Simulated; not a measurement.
# The cluster BiIO: one molecule under many settings

How do the results and run time of the cluster BiIO respond when the settings are drawn wide?

Computed with an electronic-structure code, Gaussian basis. Level: the settings change from run to run.

## (1) The geometry

The geometry comes from an earlier relaxation with B3LYP-D4 in a triple-zeta def2 set; it is a stationary point. Bi, I take a core potential in def2 sets; no spin-orbit term is included.

3 atoms, charge 0, spin multiplicity 1.

Atoms are counted from 1 here; the program's logs count them from 0.

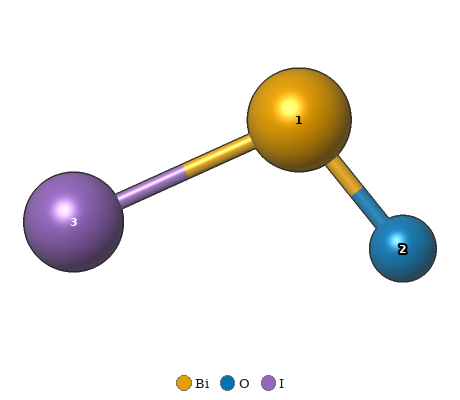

The geometry (bismuth amber, oxygen blue, iodine purple); atoms are numbered from 1 in the order of the file.

## (2) r2SCAN0/def2-SVP

This run has multiplicity 3, restricted open-shell orbitals, coordinates scaled by 1.25, D3(BJ) with three-body dispersion.

in.yaml reads:

```yaml
crystal:
  periodic: [false, false, false]
  atoms:
    - {symbol: Bi, position_ang: [0.922299, 0.825581, -0.180931]}
    - {symbol: O, position_ang: [1.480965, -1.379199, -0.875542]}
    - {symbol: I, position_ang: [-2.403264, 0.553618, 1.056473]}
basis:
  gaussian: {orbitals: def2-SVP}
magnetization: {spin_polarized: false, initial_magnetization: 2}
hamiltonian: {xc: {name: r2SCAN0}, dispersion: d3bjatm}
scf: {omitted_lower_state_checks: [starts]}
```

The run is started by

```console
$ dft run in.yaml --threads 4 --pin off --events-out ev --progress --plain --max-ram 3916MiB
```

The program printed:

```text
Functional definition: r2SCAN0
  name "r2SCAN0"
  cite "Bursch, Neugebauer, Ehlert & Grimme, J. Chem. Phys. 156, 134105 (2022) doi:10.1063/5.0086040"
  cite "Furness, Kaplan, Ning, Perdew & Sun, J. Phys. Chem. Lett. 11, 8208 (2020) doi:10.1021/acs.jpclett.0c02405"
  cite "Furness, Kaplan, Ning, Perdew & Sun, J. Phys. Chem. Lett. 11, 9248 (2020) doi:10.1021/acs.jpclett.0c03077"
  parent r2scan
  parameter a = 0.25
  parameter k0 = 0.174
  parameter k1 = 0.065
  parameter a1 = 4.9479
  exchange = (1 - a)*r2scan_x(k0 = k0, k1 = k1, a1 = a1) + a*exact_x
  correlation = r2scan_c
these checks for a lower state are left out or cut short: starts
796 factors; integrals over basis functions are off by at most 3.6e-4 eV
mean field evaluation 1: about -15968.1313 eV, gradient 7.4e1 eV
mean field evaluation 2: about -15968.1484 eV, gradient 7.4e1 eV
mean field evaluation 4: about -15966.3358 eV, gradient 7.4e1 eV
mean field evaluation 8: about -15984.2779 eV, gradient 8.9e-1 eV
mean field evaluation 16: about -15985.9038 eV, gradient 3.4e-3 eV
mean field evaluation 32: about -15985.9037 eV, gradient 6.0e-3 eV
mean field -15985.90377352 eV, -587.4711280422 hartree, gradient 5.8e-6 eV, S^2 2.000000; 1 other end points of the search recorded, 0 dependent functions left out
reference -15985.90378100 eV, -587.4711283168 hartree; 29, 27 occupied and 37, 39 virtual orbitals, 796 factors
Total energy: -15985.92996216 eV, -587.4720904568 hartree
Checks for a lower state left out: starts
```

It took 8 s on 4 threads of AMD EPYC 9B14, shared host.

## (3) PBE0/def2-TZVPP

Options: charge +1, multiplicity 2, restricted open-shell orbitals, a grid of angular degree 23, D4 dispersion, the search for lower states set to off.

in.yaml reads:

```yaml
crystal:
  periodic: [false, false, false]
  atoms:
    - {symbol: Bi, position_ang: [0.737839, 0.660465, -0.144745]}
    - {symbol: O, position_ang: [1.184772, -1.103359, -0.700433]}
    - {symbol: I, position_ang: [-1.922611, 0.442894, 0.845178]}
basis:
  gaussian: {orbitals: def2-TZVPP, final_grid: {core_spheres: 8, valence_spheres: 7, degree: 23}}
total_charge: 1
magnetization: {spin_polarized: false, initial_magnetization: 1}
hamiltonian: {xc: {name: PBE0}, dispersion: d4}
scf: {lower_state_search: off}
output: {forces: true}
```

The command is unchanged.

The program printed, shortened:

```text
Functional definition: PBE0
  name "PBE0"
  cite "Adamo & Barone, J. Chem. Phys. 110, 6158 (1999) doi:10.1063/1.478522"
  cite "Perdew, Burke & Ernzerhof, Phys. Rev. Lett. 77, 3865 (1996) doi:10.1103/PhysRevLett.77.3865"
  parent pbe
[...]
974 factors; their error is unknown
[...]
mean field -15978.68061009 eV, -587.2056816819 hartree, gradient 2.5e-6 eV, S^2 0.750000; 0 other end points of the search recorded, 0 dependent functions left out
[...]
reference -15978.68063538 eV, -587.2056826116 hartree; 28, 27 occupied and 103, 104 virtual orbitals, 974 factors
Total energy: -15978.75912527 eV, -587.2085670618 hartree
Atom 0 at     0.737839     0.660465    -0.144745 Å, force    -1.589470     2.319665     1.121240 eV/Å
Atom 1 at     1.184772    -1.103359    -0.700433 Å, force     0.329778    -2.261419    -0.617645 eV/Å
Atom 2 at    -1.922611     0.442894     0.845178 Å, force     1.259692    -0.058246    -0.503595 eV/Å
Dipole moment:     0.383864     0.447625    -0.052808 e Å
Checks for a lower state left out: stability, starts, cluster_reference, orbital_swaps, neighbouring_geometries, increment
```

Run time: 2 s. Hardware: 4 threads of AMD EPYC 9B14, shared host.

Largest force 3.027 eV/Å.

## (4) PBE/def2-SVPD

Set apart from the defaults: a point charge of 2.00 e beside it, D3(BJ) dispersion.

in.yaml reads:

```yaml
crystal:
  periodic: [false, false, false]
  atoms:
    - {symbol: Bi, position_ang: [0.737839, 0.660465, -0.144745]}
    - {symbol: O, position_ang: [1.184772, -1.103359, -0.700433]}
    - {symbol: I, position_ang: [-1.922611, 0.442894, 0.845178]}
basis:
  gaussian: {orbitals: def2-SVPD, point_charges: [{charge: 2.00, position_ang: [5.945, 0.321, 0.806]}]}
hamiltonian: {xc: {name: PBE}, dispersion: d3bj}
output: {forces: true}
```

Same command.

The program printed, shortened:

```text
Functional definition: PBE
  name "PBE"
  cite "Perdew, Burke & Ernzerhof, Phys. Rev. Lett. 77, 3865 (1996) doi:10.1103/PhysRevLett.77.3865"
  parent pbe
[...]
894 factors; their error is unknown
[...]
mean field -15985.74202251 eV, -587.4651838020 hartree, gradient 6.1e-5 eV, S^2 0.000000; 0 other end points of the search recorded, 0 dependent functions left out
[...]
reference -15985.74207488 eV, -587.4651857265 hartree; 28, 28 occupied and 62, 62 virtual orbitals, 894 factors
Total energy: -15985.81934189 eV, -587.4680252369 hartree
Atom 0 at     0.737839     0.660465    -0.144745 Å, force    -1.247005     2.169817     0.760671 eV/Å
Atom 1 at     1.184772    -1.103359    -0.700433 Å, force     1.104365    -2.065830    -0.565697 eV/Å
Atom 2 at    -1.922611     0.442894     0.845178 Å, force     0.286715     0.063121    -0.101842 eV/Å
Dipole moment:    -0.652292     0.774285     0.139550 e Å
```

Run time: 0.55 s. Hardware: 4 threads of AMD EPYC 9B14, shared host.

Largest force 2.616 eV/Å, dipole 4.91 D.

## (5) The runs in one table

| level | charge | multiplicity | geometry | functions | energy (eV) | time |
| --- | --- | --- | --- | --- | --- | --- |
| r2SCAN0/def2-SVP | 0 | 3 | scaled | 66 | -15985.930 | 8 s |
| PBE0/def2-TZVPP | 1 | 2 | relaxed | 131 | -15978.759 | 2 s |
| PBE/def2-SVPD | 0 | 1 | relaxed, point charge | 90 | -15985.819 | 0.55 s |

## (6) Outcome

```
quantity                  value
    runs                      3
quickest  PBE/def2-SVPD, 0.55 s
 slowest  r2SCAN0/def2-SVP, 8 s
```

The runs differ in state or geometry as well as level, so their energies can't be set against each other. Run time spans a factor of 15, from PBE/def2-SVPD to r2SCAN0/def2-SVP. The jobs differ in tasks and options as well as level.
